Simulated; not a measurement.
Single-point calculation, with input and output: YSb

- system: YSb (Fm-3m, 2 atoms in the cell)
- method: DFT, PBE, PAW with the program's default frozen-core files, fully relativistic files with spin-orbit coupling

The structure derives from an entry of the Crystallography Open Database. It belongs to a series of runs on one base structure; here: spin-orbit coupling on, PAW files. Figures and captions count atoms from 1; the log counts them from 0 in places.

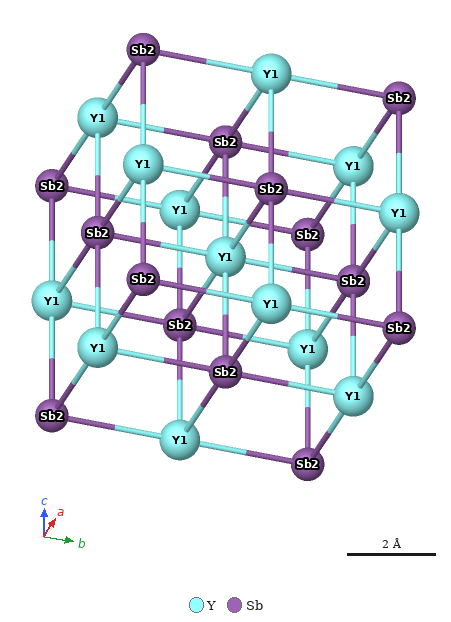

Figure 1. The structure (ball-and-stick view of the cell 4 times as large as that of the calculation, set on its symmetry axes, seen at an oblique angle; atoms are numbered from 1 in the order of the input). Near neighbours in the crystal (not all of them lie inside the picture): Y has 6 Sb at 3.09 to 3.10 Å; Sb has 6 Y at 3.09 to 3.10 Å.

The input:
```yaml
crystal:
  lattice:
    - [0.0, 3.095, 3.095]
    - [3.095, 0.0, 3.095]
    - [3.095, 3.095, 0.0]
  atoms:
    - { symbol: "Y", position: [0.5, 0.5, 0.5] }
    - { symbol: Sb, position: [0.0, 0.0, 0.0] }
kpoints:
  mp_grid: { grid: [11, 11, 11] }
  band_path:
    path:
      - [0.0, 0.0, 0.0]
      - [0.5, 0.0, 0.5]
      - [0.625, 0.25, 0.625]
      - [0.375, 0.375, 0.75]
      - [0.0, 0.0, 0.0]
      - [0.5, 0.5, 0.5]
      - [0.5, 0.25, 0.75]
      - [0.5, 0.0, 0.5]
    npoints: 5
scf:
  occupations: { method: fermi_dirac, width: 0.03 }
hamiltonian:
  xc: pbe
  pseudopotentials: { kind: paw_fr }
output:
  forces: true
  stress: true
  eigenvalues: true
  efg: { contact_densities: true }
  write_density: true
  write_potential: true
  elf: true
  volumetric_format: npy
magnetization:
  noncollinear: true
  spin_orbit: true
```

Launched with:
```bash
dft run input.yaml --threads 1 --pin off --max-ram 2048MiB --backend cpu --events-out ev --progress --plain --runs-dir out
```

Output:
```
Engine: dft, aarch64-unknown-linux-gnu
Pseudopotentials: kind: paw_fr
Pseudopotential: Y, paw_fr, valence charge 11, recommended cutoff 420 eV (normal), Y.paw#standard-fr
Pseudopotential: Sb, paw_fr, valence charge 15, recommended cutoff 420 eV (normal), Sb.paw#standard-fr
Functional definition: PBE
  parameter kappa = 0.804
  parameter beta = 0.06672455060314922
  exchange = pbe_x(kappa = kappa, mu = beta*pi^2/3)
  correlation = pbe_c(beta = beta)
non-collinear run that drives no moment, with spin-orbit: no starting moment large enough to seed its density (crystal.atoms[].spin), no starting occupations that ask for one, no magnetisation constraint and no magnetic field, so the semilocal B_xc is pinned to zero
Crystal: 2 atoms, lattice volume = 59.294 Å³
Basis set: ecut = 420 eV, 1139 PW (Γ), exchange–correlation on 60×60×60 points (8 copies of the dense FFT grid, shifted against one another)
Bands: 34, of which v1, the nominal top of the filled ones, is band 26 counted from 1 (25 counted from 0)
Symmetry: 48 space group operations + 48 with time reversal
Magnetic group: BNS 225.117 (UNI 1619), of the structure as read, at distance tolerance 3.9e-5 Å
k-points: 56 of 1331
Projection manifold: j_resolved (fully-relativistic pseudo-atomic orbitals)
Non-local potential: Y, projectors of the file, l = 0: 3, l = 1: 4, l = 2: 4, l = 3: 2
Non-local potential: Sb, projectors of the file, l = 0: 2, l = 1: 4, l = 2: 4, l = 3: 4
PAW form: soft (Blöchl's): semilocal exchange-correlation on the pseudo side does not see the compensation charge
PAW one-centre angular grid: Y, 590 points (default); XC on 64 Gauss nodes
PAW one-centre angular grid: Sb, 590 points (default); XC on 96 Gauss nodes
Initial density: superposition of atomic densities (chi_scale 0.1, normalization cell, long waves kept (reshape's long-wave potential 0.00 eV rms))
Initial wavefunctions: pseudopotential atomic-orbital guess
Functional: x = pbe(κ = 0.804, μ = 0.2195149727645171), c = pbe(β = 0.06672455060314922)
SCF iter   1: F=—  HF=-10338.793656 eV  |F-HF|=—  |Δ(HF+E_count)|=         —  Δρ=2.78e-2  dr2=5.34e-1  dr2_m=0.00e0 (ungated)  ethr=3.10e-3  |M|=0.00e0 ∫|m|=0.00e0 μB  |m|>n=0.0e0 m-floor=0.0e0 τ_xc=0.0e0  β_m=0.30  ⟨swp⟩=7.6  Hψ=5046  notcnv=0
preconditioner: auto → Kerker (q_TF=auto, 2.378 Å⁻¹)  [metal: Δε(μ)=0.061 eV  Ē_g=6.109 eV  σ=0.030 eV  W_gap=0.46  n_scr=14 (ndim 8)  ℏωp=13.6 eV  f_vac=0.000  D(μ)=0.37/eV (n_scr^D=0)]
spin=Noncollinear: Kerker preconditioning applied to the charge; magnetization (m_x, m_y, m_z) channels mix plain (no charge-response kernel on spin).
SCF iter   2: F=—  HF=-10338.698527 eV  |F-HF|=—  |Δ(HF+E_count)|=   9.51e-2  Δρ=1.98e-2  dr2=2.47e-1  dr2_m=0.00e0 (ungated)  ethr=2.05e-3  |M|=0.00e0 ∫|m|=0.00e0 μB  |m|>n=0.0e0 m-floor=0.0e0 τ_xc=0.0e0  β_m=0.60  ⟨swp⟩=1.8  Hψ=1265  notcnv=0  defer=70
SCF iter   3: F=—  HF=-10338.659525 eV  |F-HF|=—  |Δ(HF+E_count)|=   3.90e-2  Δρ=5.03e-3  dr2=1.13e-2  dr2_m=0.00e0 (ungated)  ethr=9.51e-4  |M|=0.00e0 ∫|m|=0.00e0 μB  |m|>n=0.0e0 m-floor=0.0e0 τ_xc=0.0e0  β_m=0.80  ⟨swp⟩=2.7  Hψ=1782  notcnv=0  defer=110
SCF iter   4: F=—  HF=-10338.663381 eV  |F-HF|=—  |Δ(HF+E_count)|=   3.86e-3  Δρ=9.77e-4  dr2=8.38e-4  dr2_m=0.00e0 (ungated)  ethr=4.35e-5  |M|=0.00e0 ∫|m|=0.00e0 μB  |m|>n=0.0e0 m-floor=0.0e0 τ_xc=0.0e0  β_m=0.90  ⟨swp⟩=2.0  Hψ=1286  notcnv=0  defer=124
SCF iter   5: F=—  HF=-10338.663600 eV  |F-HF|=—  |Δ(HF+E_count)|=   2.19e-4  Δρ=2.96e-4  dr2=8.02e-5  dr2_m=0.00e0 (ungated)  ethr=3.22e-6  |M|=0.00e0 ∫|m|=0.00e0 μB  |m|>n=0.0e0 m-floor=0.0e0 τ_xc=0.0e0  β_m=0.95  ⟨swp⟩=2.5  Hψ=1258  notcnv=0  defer=124
SCF iter   6: F=—  HF=-10338.663597 eV  |F-HF|=—  |Δ(HF+E_count)|=   2.75e-6  Δρ=9.17e-5  dr2=7.66e-6  dr2_m=0.00e0 (ungated)  ethr=3.09e-7  |M|=0.00e0 ∫|m|=0.00e0 μB  |m|>n=0.0e0 m-floor=0.0e0 τ_xc=0.0e0  β_m=0.97  ⟨swp⟩=2.0  Hψ=1618  notcnv=0  defer=124
SCF iter   7: F=—  HF=-10338.663599 eV  |F-HF|=—  |Δ(HF+E_count)|=   1.59e-6  Δρ=2.46e-5  dr2=4.82e-7  dr2_m=0.00e0 (ungated)  ethr=2.95e-8  |M|=0.00e0 ∫|m|=0.00e0 μB  |m|>n=0.0e0 m-floor=0.0e0 τ_xc=0.0e0  β_m=0.99  ⟨swp⟩=2.0  Hψ=1071  notcnv=0  defer=124
SCF iter   8: F=-10338.663599 eV  HF=-10338.663599 eV  |F-HF|=4.73e-9  |Δ(HF+E_count)|=   1.41e-7  Δρ=3.52e-6  dr2=4.44e-9  dr2_m=0.00e0 (ungated)  ethr=3.85e-10  |M|=0.00e0 ∫|m|=0.00e0 μB  |m|>n=0.0e0 m-floor=0.0e0 τ_xc=0.0e0  ⟨swp⟩=14.1  Hψ=6489  notcnv=0
SCF 1 converged in 8 iterations: F = -10338.663599 eV  dr2 = 4.44e-9
  greatest PAW one-centre occupation: 0.995 electrons in one spin orbital (limit 2), on the Sb atom at site 1 (counted from 0), in its partial waves of l = 2
NSCF: frozen V_eff on 36 k-points
SCF converged after 8 iterations
Magnetization: |M| = 0.0000 μB,  M = (+0.0000, +0.0000, +0.0000) μB
Absolute magnetization: 0.0000 μB (∫|m|)
  site 0: m = (+0.0000, +0.0000, +0.0000) μB, |m| = 0.0000 μB  (R = 1.28 Å)
  site 1: m = (+0.0000, +0.0000, +0.0000) μB, |m| = 0.0000 μB  (R = 1.28 Å)
Free energy (F): -10338.663599 eV
Harris-Foulkes:  -10338.663599 eV  (|F-HF|=4.73e-9)
Internal energy: -10338.662233 eV  (E = F + TS)
E sigma→0 (E₀):  -10338.662916 eV
Entropy (-TS):   -0.001366 eV (-0.683 meV/atom)
Fermi energy:    10.107685 eV
--- Per-component energies (eV) ---
  E_band       = -271.496218
  E_kinetic    = 513.390422
  E_local      = -2216.242334  (includes V_loc(G=0)·N_el)
  E_nonlocal   = 413.259857
  E_hartree    = 932.980748
  E_xc         = -312.884136
  E_vxc        = -296.814009  (∫ρ·V_xc dr)
  E_paw        = -7405.730799  (= ΣΔE_a)
  E_vpaw       = -551.051837  (= ΣTr[D̂ρ^β])
  E_aug_tail   = 0.000002  (compensation charges beyond the density's cutoff)
  E_ewald      = -2263.435992
  E_smearing   = -0.001366  (= −TS)
  E_closure    = 0.000000  (closes the sum)
  Σ components = -10338.663599   (vs F -10338.663599, Δ=0.00e0)
--- Forces (eV/Å), atoms counted from 1 ---
  atom   1  Y      0.00000000    -0.00000000    -0.00000000
  atom   2  Sb    -0.00000000     0.00000000    -0.00000000
  max |Σ_I F_I| component: 3.11e-29 eV/Å
--- Stress (GPa, compression-positive) ---
        0.368558       0.000000       0.000000
       -0.000000       0.368558      -0.000000
       -0.000000      -0.000000       0.368558
  P = ⅓ Tr σ = 0.3686 GPa (3.686 kbar)
--- PAW observables at the nuclei: V_zz in 10²¹ V/m², potentials from the cell's mean, atoms counted from 1 ---
  atom   1  Y  V_zz =    -0.000000   η = 0.0000   by run symmetry: forbidden
            electrostatic potential = -5717.005253 V   contact ρ = 444476.481250 e/Å³
  atom   2  Sb V_zz =    +0.000000   η = 0.0000   by run symmetry: forbidden
            electrostatic potential = -8417.774884 V   contact ρ = 1353884.034974 e/Å³
--- Band table (eV; the first three rows and the last of 56) ---
  k-point 0: bands = ["-32.8516", "-32.8516", "-18.6500", "-18.6500", "-18.6500", "-18.6500", "-17.4188", "-17.4188", "-17.4188", "-17.4188", "-17.3988", "-17.3988", "-13.8082", "-13.8082", "-12.3630", "-12.3630", "-12.3630", "-12.3630", "0.1907", "0.1907", "10.2011", "10.2011", "11.0103", "11.0103", "11.0103", "11.0103", "11.1094", "11.1094", "11.1094", "11.1094", "11.1622", "11.1622", "11.7157", "11.7157"]
  k-point 1: bands = ["-32.8513", "-32.8513", "-18.6502", "-18.6502", "-18.6500", "-18.6500", "-17.4194", "-17.4194", "-17.4189", "-17.4189", "-17.3987", "-17.3987", "-13.8097", "-13.8097", "-12.3686", "-12.3686", "-12.3624", "-12.3624", "0.2768", "0.2768", "9.6222", "9.6222", "10.1482", "10.1482", "10.3165", "10.3165", "11.2800", "11.2800", "11.2947", "11.2947", "11.5278", "11.5278", "12.3162", "12.3162"]
  k-point 2: bands = ["-32.8502", "-32.8502", "-18.6507", "-18.6507", "-18.6500", "-18.6500", "-17.4211", "-17.4211", "-17.4191", "-17.4191", "-17.3982", "-17.3982", "-13.8138", "-13.8138", "-12.3836", "-12.3836", "-12.3608", "-12.3608", "0.5234", "0.5234", "8.5300", "8.5300", "9.3236", "9.3236", "9.5757", "9.5757", "11.5579", "11.5579", "11.5685", "11.5685", "11.7209", "11.7209", "13.3699", "13.3699"]
  k-point 55: bands = ["-32.8456", "-32.8456", "-18.6501", "-18.6501", "-18.6470", "-18.6470", "-17.4210", "-17.4210", "-17.4157", "-17.4157", "-17.3955", "-17.3955", "-13.8444", "-13.8444", "-12.4253", "-12.4253", "-12.4000", "-12.4000", "1.5550", "1.5550", "7.3233", "7.3233", "7.5888", "7.5888", "8.0971", "8.0971", "12.0114", "12.0114", "12.5895", "12.5895", "12.9893", "12.9893", "13.5843", "13.5843"]
```

File rho_z.tsv:
```
# z_ang	rho[e/angstrom^3]	m_x[e/angstrom^3]	m_y[e/angstrom^3]	m_z[e/angstrom^3]	m_norm[e/angstrom^3]
# format = dft-planar-average/11
# lattice	0.000000000	3.095000000	3.095000000
# lattice	3.095000000	0.000000000	3.095000000
# lattice	3.095000000	3.095000000	0.000000000
# sites	2
# site	39	3.095000000	3.095000000	3.095000000
# site	51	0.000000000	0.000000000	0.000000000
0.000000	9.416123e-1	0.000000e0	0.000000e0	0.000000e0	0.000000e0
0.145900	8.826003e-1	0.000000e0	0.000000e0	0.000000e0	0.000000e0
0.291799	7.331762e-1	0.000000e0	0.000000e0	0.000000e0	0.000000e0
0.437699	5.554016e-1	0.000000e0	0.000000e0	0.000000e0	0.000000e0
0.583599	4.043267e-1	0.000000e0	0.000000e0	0.000000e0	0.000000e0
0.729498	3.030294e-1	0.000000e0	0.000000e0	0.000000e0	0.000000e0
0.875398	2.475608e-1	0.000000e0	0.000000e0	0.000000e0	0.000000e0
1.021298	2.258996e-1	0.000000e0	0.000000e0	0.000000e0	0.000000e0
1.167198	2.304562e-1	0.000000e0	0.000000e0	0.000000e0	0.000000e0
1.313097	2.584097e-1	0.000000e0	0.000000e0	0.000000e0	0.000000e0
1.458997	3.059529e-1	0.000000e0	0.000000e0	0.000000e0	0.000000e0
1.604897	3.637280e-1	0.000000e0	0.000000e0	0.000000e0	0.000000e0
1.750796	4.180006e-1	0.000000e0	0.000000e0	0.000000e0	0.000000e0
1.896696	4.573252e-1	0.000000e0	0.000000e0	0.000000e0	0.000000e0
2.042596	4.784084e-1	0.000000e0	0.000000e0	0.000000e0	0.000000e0
2.188495	4.845881e-1	0.000000e0	0.000000e0	0.000000e0	0.000000e0
2.334395	4.784084e-1	0.000000e0	0.000000e0	0.000000e0	0.000000e0
2.480295	4.573252e-1	0.000000e0	0.000000e0	0.000000e0	0.000000e0
2.626195	4.180006e-1	0.000000e0	0.000000e0	0.000000e0	0.000000e0
2.772094	3.637280e-1	0.000000e0	0.000000e0	0.000000e0	0.000000e0
2.917994	3.059529e-1	0.000000e0	0.000000e0	0.000000e0	0.000000e0
3.063894	2.584097e-1	0.000000e0	0.000000e0	0.000000e0	0.000000e0
3.209793	2.304562e-1	0.000000e0	0.000000e0	0.000000e0	0.000000e0
3.355693	2.258996e-1	0.000000e0	0.000000e0	0.000000e0	0.000000e0
3.501593	2.475608e-1	0.000000e0	0.000000e0	0.000000e0	0.000000e0
3.647492	3.030294e-1	0.000000e0	0.000000e0	0.000000e0	0.000000e0
3.793392	4.043267e-1	0.000000e0	0.000000e0	0.000000e0	0.000000e0
3.939292	5.554016e-1	0.000000e0	0.000000e0	0.000000e0	0.000000e0
4.085192	7.331762e-1	0.000000e0	0.000000e0	0.000000e0	0.000000e0
4.231091	8.826003e-1	0.000000e0	0.000000e0	0.000000e0	0.000000e0
```

File v_z.tsv:
```
# z_ang	v_es[eV]	v_tot[eV]	b_x[eV]	b_y[eV]	b_z[eV]
# format = dft-planar-average/11
# xc	pbe
# density_cutoff_ev	1680
# datasets	Y=:simpson_from_first_knot:soft	Sb=:simpson_from_first_knot:soft
# lattice	0.000000000	3.095000000	3.095000000
# lattice	3.095000000	0.000000000	3.095000000
# lattice	3.095000000	3.095000000	0.000000000
# sites	2
# site	39	3.095000000	3.095000000	3.095000000
# site	51	0.000000000	0.000000000	0.000000000
0.000000	5.896830e0	-4.619700e0	0.000000e0	0.000000e0	0.000000e0
0.145900	5.922005e0	-4.545202e0	0.000000e0	0.000000e0	0.000000e0
0.291799	6.000232e0	-4.313528e0	0.000000e0	0.000000e0	0.000000e0
0.437699	6.137200e0	-3.928240e0	0.000000e0	0.000000e0	0.000000e0
0.583599	6.335440e0	-3.435148e0	0.000000e0	0.000000e0	0.000000e0
0.729498	6.587066e0	-2.904627e0	0.000000e0	0.000000e0	0.000000e0
0.875398	6.846950e0	-2.437103e0	0.000000e0	0.000000e0	0.000000e0
1.021298	6.962438e0	-2.227969e0	0.000000e0	0.000000e0	0.000000e0
1.167198	6.745470e0	-2.469418e0	0.000000e0	0.000000e0	0.000000e0
1.313097	6.122561e0	-3.205973e0	0.000000e0	0.000000e0	0.000000e0
1.458997	5.184925e0	-4.316270e0	0.000000e0	0.000000e0	0.000000e0
1.604897	4.140652e0	-5.553927e0	0.000000e0	0.000000e0	0.000000e0
1.750796	3.186549e0	-6.680241e0	0.000000e0	0.000000e0	0.000000e0
1.896696	2.440093e0	-7.555754e0	0.000000e0	0.000000e0	0.000000e0
2.042596	1.968277e0	-8.104627e0	0.000000e0	0.000000e0	0.000000e0
2.188495	1.807192e0	-8.290278e0	0.000000e0	0.000000e0	0.000000e0
2.334395	1.968277e0	-8.104627e0	0.000000e0	0.000000e0	0.000000e0
2.480295	2.440093e0	-7.555754e0	0.000000e0	0.000000e0	0.000000e0
2.626195	3.186549e0	-6.680241e0	0.000000e0	0.000000e0	0.000000e0
2.772094	4.140652e0	-5.553927e0	0.000000e0	0.000000e0	0.000000e0
2.917994	5.184925e0	-4.316270e0	0.000000e0	0.000000e0	0.000000e0
3.063894	6.122561e0	-3.205973e0	0.000000e0	0.000000e0	0.000000e0
3.209793	6.745470e0	-2.469418e0	0.000000e0	0.000000e0	0.000000e0
3.355693	6.962438e0	-2.227969e0	0.000000e0	0.000000e0	0.000000e0
3.501593	6.846950e0	-2.437103e0	0.000000e0	0.000000e0	0.000000e0
3.647492	6.587066e0	-2.904627e0	0.000000e0	0.000000e0	0.000000e0
3.793392	6.335440e0	-3.435148e0	0.000000e0	0.000000e0	0.000000e0
3.939292	6.137200e0	-3.928240e0	0.000000e0	0.000000e0	0.000000e0
4.085192	6.000232e0	-4.313528e0	0.000000e0	0.000000e0	0.000000e0
4.231091	5.922005e0	-4.545202e0	0.000000e0	0.000000e0	0.000000e0
```

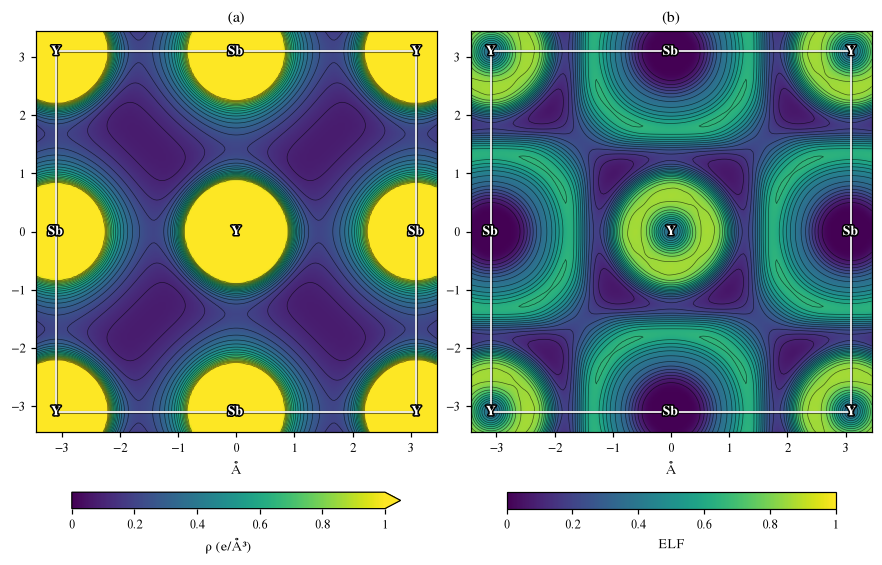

Figure 2. (a) valence pseudo-density; (b) ELF on the (001) plane of the conventional cell. Y–Sb (3.09 Å): ρ at the midpoint is about 0.22 e/Å³; the ELF peaks at about 0.65 in the valence shell of Sb, 1.4 Å from its nucleus, and drops to about 0.20 between the two atoms (no localised pair between them). Away from the nuclei the density in this plane falls to 0.08 e/Å³ at its lowest. The strong features right at Y lie inside the PAW spheres (semicore, d or f shells) and say nothing about bonding. Core electrons are frozen (PAW), so the fields are smoothed inside the atomic spheres.

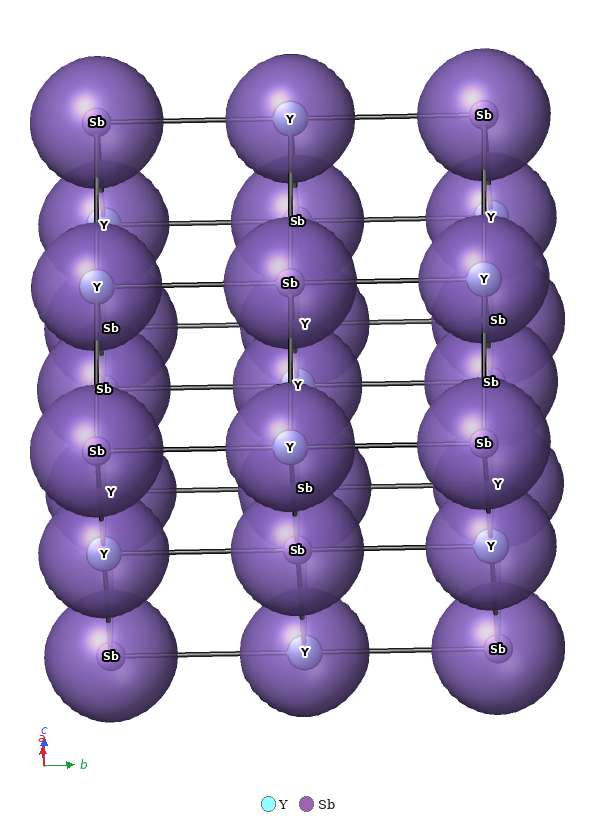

Figure 3. Isosurface of the valence electron density at 0.5 e/Å³ (purple), seen at an oblique angle. Sticks mark near contacts. The outline is the cell set on symmetry axes. At this value the density breaks into separate islands; it holds about 70 % of the electrons treated as valence (semicore included). It is pinched off along the Y–Sb (3.10 Å) contacts. On the grid the lowest density along these lines, outside the cores, is 0.21 e/Å³ (Y–Sb, 3.10 Å).

Key numbers:

| quantity | value |
| --- | --- |
| outcome | converged |
| space group (tolerance 0.01 Å) | Fm-3m (225) |
| electrons treated | 26 |
| free energy | −10338.6636 eV |
| Fermi energy | 10.108 eV |
| net moment of the cell | 0.00 μB |
| integrated absolute moment | 0.00 μB |
| pressure | 0.37 GPa |
| field gradient V_zz (10²¹ V/m²) | zero at all sites |
| largest force (length of the vector) | under 0.001 eV/Å |
| hardware | 1 thread of Arm Neoverse V1, 24 GiB of memory available, shared host |
| wall time | 46 s |
| peak memory | 0.67 GiB |
